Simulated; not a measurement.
# Lu3GaC (Pm-3m): scan of one input key

Wanted for Lu3GaC (Pm-3m): a scan of one input key.

All numbers are computed with an electronic-structure code through its Python package. Level of theory: DFT PBEsol, plane waves, PAW.

### 1 Starting point

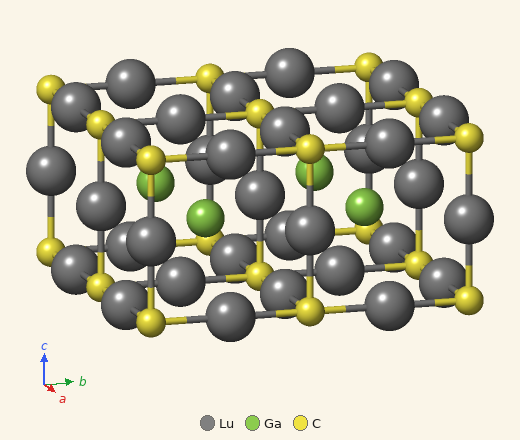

The starting structure, viewed slightly off an axis; lutetium grey, gallium green, carbon yellow. 2×2×1 cells are drawn. Atoms on cell faces are repeated.

No structure file is read: the coordinates are typed or built in the script.

### 2 The code

lu3gac.py

```python
"""Editing single keys of the input for Lu3GaC."""

import dft
import pandas as pd
from pymatgen.core import Lattice, Structure
from pymatgen.io.ase import AseAtomsAdaptor


def main() -> None:
    pmg_structure = Structure(
        Lattice([(4.685745, 0.0, 0.0), (0.0, 4.685745, 0.0), (0.0, 0.0, 4.685745)]),
        ["Lu", "Lu", "Lu", "Ga", "C"],
        [
            (0.5, 0.0, 0.0),
            (0.0, 0.5, 0.0),
            (0.0, 0.0, 0.5),
            (0.5, 0.5, 0.5),
            (0.0, 0.0, 0.0),
        ],
    )
    system = dft.Crystal.from_ase(AseAtomsAdaptor.get_atoms(pmg_structure))

    calc = (
        system.calculation()
        .functional(dft.Functional.PBESOL)
        .basis(530)
        .accuracy("low")
        .kpoints(4)
        .occupations("cold", width=150 * dft.meV)
        .band_table()
    )
    typed = calc.input()
    rows = []
    for value in [0.1, 0.3, 0.6]:
        edited = typed.set(dft.key.scf.mixing.beta, value)
        rep = dft.Session.from_dict(edited).plan().execute().report
        rows.append((value, rep["free_energy_ev"], rep["n_iterations"], len(rep["eigenvalues_ev"][0]) if "eigenvalues_ev" in rep else 0))
    print(pd.DataFrame(rows, columns=["beta", "F eV", "iterations", "bands listed"]).round(4).to_string(index=False))


if __name__ == "__main__":
    main()
```

### 3 The calls as engine input

The engine receives this input (first run):

```yaml
crystal:
  lattice:
    - [4.685745, 0.0, 0.0]
    - [0.0, 4.685745, 0.0]
    - [0.0, 0.0, 4.685745]
  atoms:
    - { symbol: Lu, position: [0.5, 0.0, 0.0] }
    - { symbol: Lu, position: [0.0, 0.5, 0.0] }
    - { symbol: Lu, position: [0.0, 0.0, 0.5] }
    - { symbol: Ga, position: [0.5, 0.5, 0.5] }
    - { symbol: C, position: [0.0, 0.0, 0.0] }
accuracy: low
basis:
  ecutwfc: 530.0
kpoints:
  mp_grid:
    grid: [4, 4, 4]
hamiltonian:
  xc: pbesol
scf:
  occupations:
    method: cold
    width: 0.15
  mixing:
    beta: 0.1
output:
  eigenvalues: true
```

### 4 Running it

Command:

```console
python lu3gac.py
```

The program printed:

```text
 beta        F eV  iterations  bands listed
  0.1 -47827.0114           9            55
  0.3 -47827.0114           8            55
  0.6 -47827.0114           8            55
```

Run time: 17 s. Hardware: 1 thread of Arm Neoverse V1, shared host; peak memory 0.57 GiB.

### 5 Inputs of later runs

The engine's inputs for the other runs:

Run 2, against run 1:

```diff
@@ -25 +25 @@
-    beta: 0.1
+    beta: 0.3
```

Run 3, against run 1:

```diff
@@ -25 +25 @@
-    beta: 0.1
+    beta: 0.6
```

### 6 The engine's runs

One row for each of the 3 runs:

```
run  scf.mixing.beta  energy from run 3 (meV/atom)  SCF cycles  CPU time (s)
  1              0.1                          0.00           9           5.5
  2              0.3                          0.00           8           4.6
  3              0.6                          0.00           8           4.6
```

Energies are free energies F = E - TS of the smeared occupations. 

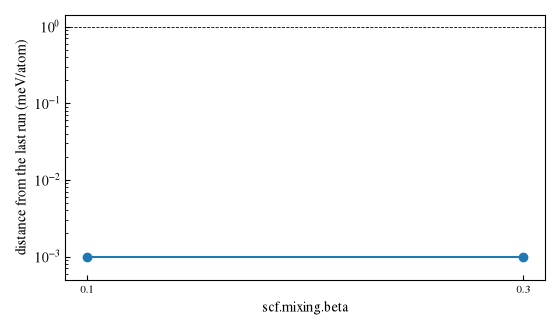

How far each run lies from the last one; the dashed line marks 1 meV/atom.

### 7 Results

| quantity | value |
| --- | --- |
| runs compared | 3 |
| last run but one, from the last | +0.00 meV/atom |
| within 5 meV/atom of the last run from | 0.1 |

**Reading.** This key steers the way to self-consistency, not the converged energy. Notes:
- The mesh is modest for a metal, so energies can be off by several to tens of meV an atom and pressures by half a GPa or more; differences at equal mesh fare better.
- This cell is a computed structure, which may not be the phase found in nature.
